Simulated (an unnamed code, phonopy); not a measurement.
## TePb: free energy at 300 K against volume, fitted and tested on a withheld row

System: TePb, 1 Te and 1 Pb in the cell, space group Fm-3m. From the study “Quasi-harmonic thermodynamics of TePb (Fm-3m)”.

Method: DFT LDA, scalar-relativistic, plane waves, PAW (unnamed code).

Computed values, one withheld:

| volume (Å³/atom) | free energy at 300 K (meV/atom) |
| --- | --- |
| 32.467 | 5.22 |
| 32.956 | 4.01 |
| 33.481 | ? |
| 34 | 7.61 |
| 34.526 | 12.13 |

Q: Choose a law, fit it, and give the withheld free energy at 300 K (volume = 33.481 Å³/atom).

**Law.** Energy against volume follows the Birch–Murnaghan form, which is a polynomial in the Eulerian strain: second order (which fixes B′ at 4), a parabola in t = (V/33.481)^(−2/3) − 1. In symbols, E = c0 + c1 t + c2 t², with free energy at 300 K in meV/atom.

**Fit.** Least squares on 4 rows gives c0 = 4.8495, c1 = -173.389 and c2 = 9193.28.

| volume (Å³/atom) | t | computed | fit | computed − fit |
| --- | --- | --- | --- | --- |
| 32.467 | 0.020714 | 5.22 | 5.203 | 0.017 |
| 32.956 | 0.010592 | 4.01 | 4.044 | -0.034 |
| 34 | -0.010203 | 7.61 | 7.575 | 0.035 |
| 34.526 | -0.020281 | 12.13 | 12.147 | -0.017 |

The slope vanishes at t = 0.00943, so the minimum lies at V = 33.481 × (1 + t)^(−3/2) = 33.01 Å³/atom. There B = V d²E/dV² = (4/9)(1 + t)² (d²E/dt²) / V = 40.4 GPa.

**Prediction.** At volume = 33.481 Å³/atom, t = 0, so the law predicts 4.849 meV/atom. The computed value is 4.85 meV/atom, within one unit of its last digit of the prediction. The row lies between fitted rows, so this is an interpolation.

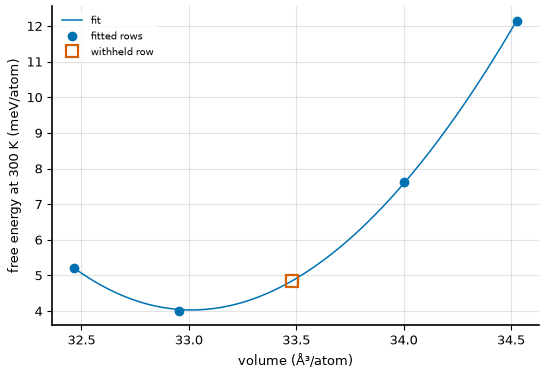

The rows, the fitted law and the withheld row.

Measured cost of this study's runs, whether or not they are used above (unnamed code, LDA, TePb, 2 atoms), all on 8 threads of Arm Neoverse V1, shared host:

| run | k-mesh | cutoff | q-mesh | wall time |
| --- | --- | --- | --- | --- |
| SCF | 6×6×6 | 420 eV | – | 0.45 s |
| cell relaxation | 8×8×8 | 420 eV | – | 2 s |
| cell relaxation | 10×10×10 | 420 eV | – | 2.2 s |
| cell relaxation | 12×12×12 | 420 eV | – | 3.4 s |
| DFPT phonons and thermal expansion | 12×12×12 | 487.2 eV | 1×1×1 | 3.4 min |
| DFPT phonons and thermal expansion | 12×12×12 | 487.2 eV | 4×4×4 | 43 min |

[Hosts, paths, dates, database ids (printed as entryN), source tags and the programs' standing remarks are cut or masked in the printed files.]

[A step with changed settings may run another functional than the one named; its input shows which.]
